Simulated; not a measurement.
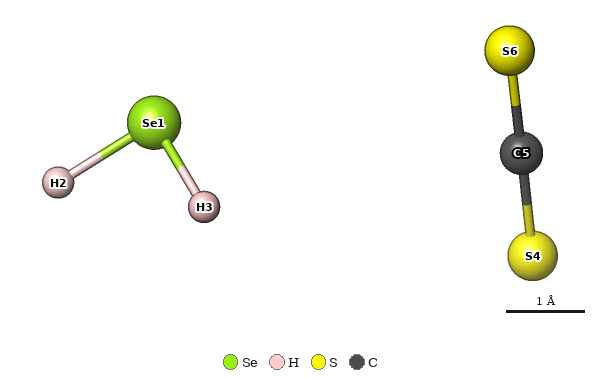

The input geometry (ball-and-stick view, seen at a tilt; atoms are numbered from 1 in the order of the input). Bond lengths as drawn: C–S 1.55 Å and H–Se 1.47 Å.

## Single-point calculation, with input and output: CH₂S₂Se

- system: CH₂S₂Se, SMILES [SeH2].S=C=S
- method: RKS PBE-D4/def2-TZVPPD

The geometry: rigid move from PBE0-D4/def2-TZVP.

### Input file
```yaml
crystal:
  periodic: [false, false, false]
  atoms:
    - {symbol: Se, position_ang: [0.638538, -0.191773, -1.756658]}
    - {symbol: H, position_ang: [-0.045336, -0.528643, -3.010950]}
    - {symbol: H, position_ang: [-0.558293, 0.487511, -1.250377]}
    - {symbol: S, position_ang: [-1.264315, -0.785629, 3.133863]}
    - {symbol: C, position_ang: [-0.017205, 0.114257, 2.963082]}
    - {symbol: S, position_ang: [1.230010, 1.015027, 2.782689]}
basis:
  gaussian: {orbitals: "def2-TZVPPD.json"}
hamiltonian: {xc: pbe, dispersion: d4}
```

Run on 4 threads of Arm Neoverse V2, 23 GiB of memory available, shared host.

Run as:
```bash
dft run in.yaml --threads 4 --pin off --events-out ev --progress --plain --max-ram 9574MiB
```

### Output
```
Functional definition: PBE
  name "PBE"
  cite "Perdew, Burke & Ernzerhof, Phys. Rev. Lett. 77, 3865 (1996) doi:10.1103/PhysRevLett.77.3865"
  parent pbe
  parameter kappa = 0.804
  parameter beta = 0.06672455060314922
  exchange = pbe_x(kappa = kappa, mu = beta*pi^2/3)
  correlation = pbe_c(beta = beta)
1351 factors; their error is unknown
mean field evaluation 1: about -88063.7150 eV, gradient 5.6e1 eV
mean field evaluation 2: about -88030.5917 eV, gradient 1.1e2 eV
mean field evaluation 4: about -88070.7193 eV, gradient 4.8e0 eV
mean field evaluation 8: about -88070.7704 eV, gradient 2.5e-1 eV
mean field evaluation 16: about -88070.7391 eV, gradient 2.8e-4 eV
mean field -88070.73908839 eV, -3236.5399650075 hartree, gradient 3.5e-5 eV, S^2 0.000000; 0 other end points of the search recorded, 0 dependent functions left out
reference -88070.73916622 eV, -3236.5399678674 hartree; 37, 37 occupied and 193, 193 virtual orbitals, 1351 factors
Total energy: -88070.86155298 eV, -3236.5444654978 hartree
```

### Key numbers

```csv
quantity,value
outcome,converged
total energy,−88070.8616 eV
mean-field energy,−88070.7392 eV
dispersion energy,−0.1224 eV
SCF solution under orbital rotations,stable
wall time,2 s (CPU time 7.4 s)
peak memory,0.47 GiB
```
